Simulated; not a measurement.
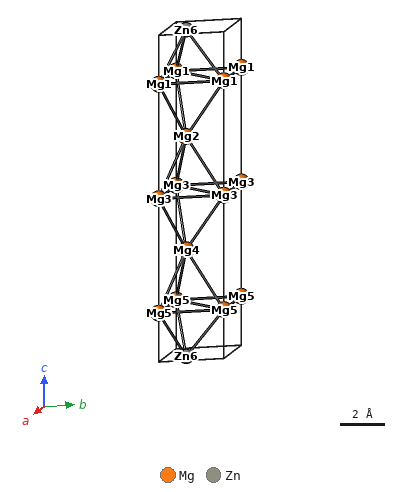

*The structure as given in the input (ball-and-stick view of the cell of the calculation, seen slightly off an axis; atoms are numbered from 1 in the order of the input).*

**Single-point calculation of Mg$_{5}$Zn**

Mg$_{5}$Zn (P-6m2, 6 atoms in the cell), computed with DFT r2SCAN, scalar-relativistic, plane waves, PAW, no spin polarisation.

The structure derives from a Materials Project entry. Figures and captions count atoms from 1; the log counts them from 0 in places.

The input
```yaml
crystal:
  lattice:
    - [3.1109018608, 0.0, 0.0]
    - [-1.5554509304, 2.6941200402, 0.0]
    - [0.0, 0.0, 15.360453]
  atoms:
    - { symbol: Mg, position: [0.0, 0.0, 0.850294] }
    - { symbol: Mg, position: [0.66666667, 0.33333333, 0.673418] }
    - { symbol: Mg, position: [0.0, 0.0, 0.5] }
    - { symbol: Mg, position: [0.66666667, 0.33333333, 0.326582] }
    - { symbol: Mg, position: [0.0, 0.0, 0.149706] }
    - { symbol: Zn, position: [0.66666667, 0.33333333, 0.0] }
basis:
  ecutwfc: 500
  fft_grid_basis: typed
kpoints:
  mp_grid: { grid: [12, 12, 4] }
hamiltonian:
  xc: r2scan
  pseudopotentials: { kind: paw }
scf:
  occupations: { method: gaussian, width: 0.05 }
  n_extra_bands: 6
output:
  forces: true
  stress: false
  eigenvalues: true
  bader: false
  write_density: false
  volumetric_format: npy
  band_densities:
    - { e_range: [-0.25, 0.25] }
    - { e_range: [-1.2, 0.0] }
    - { e_range: [0.0, 1.2] }
    - { e_range: [-8.24, -5.48] }
    - { e_range: [-5.48, -2.74] }
  dos:
    e_range: [-30, 8]
    de: 0.02
    method: { smearing: { sigma: 0.03, scheme: gaussian } }
    projected: { site_lists: { Mg: [Mg], Zn: [Zn] } }
checkpoint:
  read: start.run
  write: ck
  compress: false
  write_wavefunctions: false
  write_every: 100000
```

Machine: 2 threads of AMD EPYC (Zen 3), 189 GiB of memory available, shared host.

Launched with:
```bash
dft run input.yaml --threads 2 --pin off --max-ram 4096MiB --backend cpu --events-out ev --progress --plain --runs-dir out
```

Log
```
scf.n_extra_bands = 6 over 31 filled bands (N_el = 62.0): the run solves 37 bands
Engine: dft, x86_64-unknown-linux-gnu
Pseudopotentials: kind: paw
Pseudopotential: Mg, paw, valence charge 10, recommended cutoff 500 eV (meta_gga), Mg.paw
Pseudopotential: Zn, paw, valence charge 12, recommended cutoff 500 eV (meta_gga), Zn.paw
Functional definition: r2SCAN
  parameter k0 = 0.174
  parameter k1 = 0.065
  parameter a1 = 4.9479
  exchange = r2scan_x(k0 = k0, k1 = k1, a1 = a1)
  correlation = r2scan_c
Crystal: 6 atoms, lattice volume = 128.738 Å³
Basis set: ecut = 500 eV, 3297 PW (Γ), exchange–correlation on 96×96×480 points (64 copies of the dense FFT grid, shifted against one another)
Bands: 37, of which v1, the nominal top of the filled ones, is band 31 counted from 1 (30 counted from 0)
Symmetry: 12 space group operations
Space group: P-6m2 (ITA 187), of the structure as read, at distance tolerance 5.0e-5 Å
k-points: 57 of 576 (time reversal used)
Non-local potential: Mg, projectors of the file, l = 0: 3, l = 1: 2, l = 2: 1
Non-local potential: Zn, projectors of the file, l = 0: 2, l = 1: 2, l = 2: 3, l = 3: 1
PAW form: soft (Blöchl's): semilocal exchange-correlation on the pseudo side does not see the compensation charge
PAW frozen core: Mg, regenerated for the run's functional (the file was generated under x = pbe(κ = 0.804, μ = 0.2195149727645171), c = pbe(β = 0.06672455060314922))
PAW frozen core: Zn, regenerated for the run's functional (the file was generated under x = pbe(κ = 0.804, μ = 0.2195149727645171), c = pbe(β = 0.06672455060314922))
PAW one-centre angular grid: Mg, 302 points (default); XC on 224 Gauss nodes
PAW one-centre angular grid: Zn, 590 points (default); XC on 261 of its mesh's 2673 points in the sphere
Initial density: read from a saved state, or passed on in memory by an earlier SCF of this step, an earlier step, the calling program or the single point that the run made first
Stability of the state it starts from, as read at its close in the unpolarized treatment: not read negative (Ritz values of 1 − χ₀K, real part plus size of imaginary part, from 0.92 to 1.3, by its mixing steps under the symmetry group of the SCF that read it)
Initial wavefunctions: pseudopotential atomic-orbital guess
Functional: x = r2scan, c = r2scan; τ floored in thin density (d = 2e-4 eV/Å³)
iter 1 solved again at ethr=1.99e-7 eV; its pass at ethr=3.10e-3 eV (dr2=1.23e-4 eV) is discarded
SCF iter   1: F=—  HF=-12957.583413 eV  |F-HF|=—  |Δ(HF+E_count)|=         —  Δρ=4.85e-6  dr2=9.99e-8  dr2_τ=3.32e-10  ethr=1.99e-7  ⟨swp⟩=3.0  Hψ=13994  notcnv=0
preconditioner: auto → Kerker (q_TF=auto, 2.415 Å⁻¹)  [metal: Δε(μ)=0.005 eV  Ē_g=7.910 eV  σ=0.050 eV  W_gap=0.06  n_scr=28 (ndim 8)  ℏωp=15.4 eV  f_vac=0.000  D(μ)=2.62/eV (n_scr^D=8)]
SCF iter   2: F=—  HF=-12957.583389 eV  |F-HF|=—  |Δ(HF+E_count)|=   2.40e-5  Δρ=4.27e-6  dr2=5.52e-8  dr2_τ=6.69e-11  ethr=1.61e-10  ⟨swp⟩=7.8  Hψ=9950  notcnv=0
SCF iter   3: F=-12957.583389 eV  HF=-12957.583389 eV  |F-HF|=2.99e-8  |Δ(HF+E_count)|=   1.38e-8  Δρ=3.58e-6  dr2=2.29e-8  dr2_τ=1.47e-10  ethr=8.90e-11  ⟨swp⟩=2.4  Hψ=6089  notcnv=0
SCF 1 converged in 3 iterations: F = -12957.583389 eV  dr2 = 2.29e-8
  greatest PAW one-centre occupation: 1.000 electrons in one spin orbital (limit 2), on the Mg atom at site 2 (counted from 0), in its partial waves of l = 0
NSCF: frozen V_eff on 23 k-points
SCF converged after 3 iterations
Free energy (F): -12957.583389 eV
Harris-Foulkes:  -12957.583389 eV  (|F-HF|=2.99e-8)
Internal energy: -12957.580118 eV  (E = F + TS)
E sigma→0 (E₀):  -12957.581754 eV
Entropy (-TS):   -0.003271 eV (-0.545 meV/atom)
Fermi energy:    6.238444 eV
--- Per-component energies (eV) ---
  E_band       = -1831.688723
  E_kinetic    = 501.762247
  E_local      = -10125.747600  (includes V_loc(G=0)·N_el)
  E_nonlocal   = 1093.202738
  E_hartree    = 3774.950182
  E_xc         = -256.022803
  E_vxc        = -245.916910  (∫ρ·V_xc dr)
  E_paw        = -3327.587664  (= ΣΔE_a)
  E_vpaw       = -620.751563  (= ΣTr[D̂ρ^β])
  E_aug_tail   = -0.000059  (compensation charges beyond the density's cutoff)
  E_vtau       = 15.869782  (kinetic-family band-sum trace: ∫τ·v_τ [+ j·A + Jᵃ·Aᵃ] dr)
  E_ewald      = -4617.823500
  E_core_change = -0.313660  (= ΣΔE_core)
  E_smearing   = -0.003271  (= −TS)
  E_closure    = 0.000000  (closes the sum)
  Σ components = -12957.583389   (vs F -12957.583389, Δ=0.00e0)
--- Forces (eV/Å), atoms counted from 1 ---
  atom   1  Mg    -0.00000000     0.00000000     0.10417047
  atom   2  Mg     0.00000000    -0.00000000     0.07227784
  atom   3  Mg    -0.00000000     0.00000000     0.00000000
  atom   4  Mg     0.00000000    -0.00000000    -0.07227784
  atom   5  Mg    -0.00000000     0.00000000    -0.10417047
  atom   6  Zn     0.00000000    -0.00000000     0.00000000
  max |Σ_I F_I| component: 1.57e-16 eV/Å
--- Band table (eV; the first three rows and the last of 57) ---
  k-point 0: bands = ["-72.6722", "-72.6722", "-72.6481", "-72.6397", "-72.6397", "-37.7789", "-37.7744", "-37.7511", "-37.7511", "-37.7510", "-37.7510", "-37.7461", "-37.7351", "-37.7346", "-37.7264", "-37.7264", "-37.7212", "-37.7212", "-37.7212", "-37.7212", "-1.9803", "-1.3121", "-1.0931", "-1.0931", "-0.9387", "-0.9387", "-0.8453", "-0.5565", "1.2668", "1.2722", "4.2391", "4.9375", "8.9271", "9.3450", "14.4527", "14.9815", "17.9615"]
  k-point 1: bands = ["-72.6722", "-72.6722", "-72.6481", "-72.6397", "-72.6397", "-37.7789", "-37.7744", "-37.7511", "-37.7511", "-37.7510", "-37.7510", "-37.7461", "-37.7350", "-37.7346", "-37.7264", "-37.7264", "-37.7212", "-37.7212", "-37.7212", "-37.7212", "-1.9762", "-1.3079", "-1.0931", "-1.0931", "-0.9669", "-0.9387", "-0.9387", "-0.3227", "0.6527", "1.9706", "3.5856", "5.6611", "7.8978", "10.4421", "13.2367", "16.1993", "17.9626"]
  k-point 2: bands = ["-72.6722", "-72.6722", "-72.6481", "-72.6397", "-72.6397", "-37.7789", "-37.7744", "-37.7511", "-37.7511", "-37.7510", "-37.7510", "-37.7461", "-37.7349", "-37.7347", "-37.7264", "-37.7264", "-37.7212", "-37.7212", "-37.7212", "-37.7212", "-1.9719", "-1.3025", "-1.0931", "-1.0931", "-1.0414", "-0.9387", "-0.9387", "0.0351", "0.1938", "2.7389", "2.7579", "6.5589", "6.9152", "11.5943", "12.0283", "17.1873", "17.9638"]
  k-point 56: bands = ["-72.6690", "-72.6690", "-72.6449", "-72.6365", "-72.6365", "-37.7765", "-37.7754", "-37.7753", "-37.7750", "-37.7705", "-37.7686", "-37.7501", "-37.7489", "-37.7452", "-37.7452", "-37.7448", "-37.7446", "-37.7441", "-37.7309", "-37.7309", "-1.1687", "-1.1593", "-1.0778", "-1.0399", "-1.0344", "4.8410", "5.7032", "5.8387", "5.9977", "6.0266", "6.1134", "6.4606", "6.6371", "7.0285", "7.1547", "7.8227", "8.7091"]
--- Band densities, each state counted as filled ---
  window                                       electrons  max residual (eV)  cut levels
  e_range: [-0.25, 0.25]                        1.236111             6.0e-5           0
  e_range: [-1.2, 0]                            2.760417             2.9e-6           0
  e_range: [0, 1.2]                             2.545139             8.6e-5           0
  e_range: [-8.24, -5.48]                      11.802083             2.2e-6           0
  e_range: [-5.48, -2.74]                       4.125000             2.3e-6           0
```

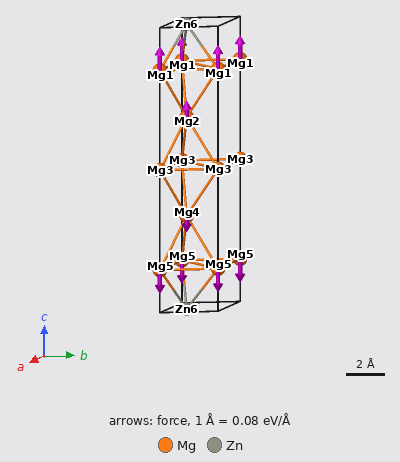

*Forces on the atoms as pink arrows (ball-and-stick view of the cell of the calculation, seen slightly off an axis; atoms are numbered from 1 in the order of the input).*

The largest act on Mg1, Mg5 (0.10 eV/Å); Mg2, Mg4 (0.07 eV/Å). The geometry is not a stationary point of this energy.

Results in brief

- outcome: converged
- space group (tolerance 0.01 Å): P-6m2 (187)
- electrons treated: 62
- free energy: −12957.5834 eV
- Fermi energy: 6.238 eV
- gap on the k-point mesh: none (metallic)
- largest force (length of the vector): 0.104 eV/Å
- wall time: 57 s (CPU time 98 s)
- peak memory: 0.73 GiB
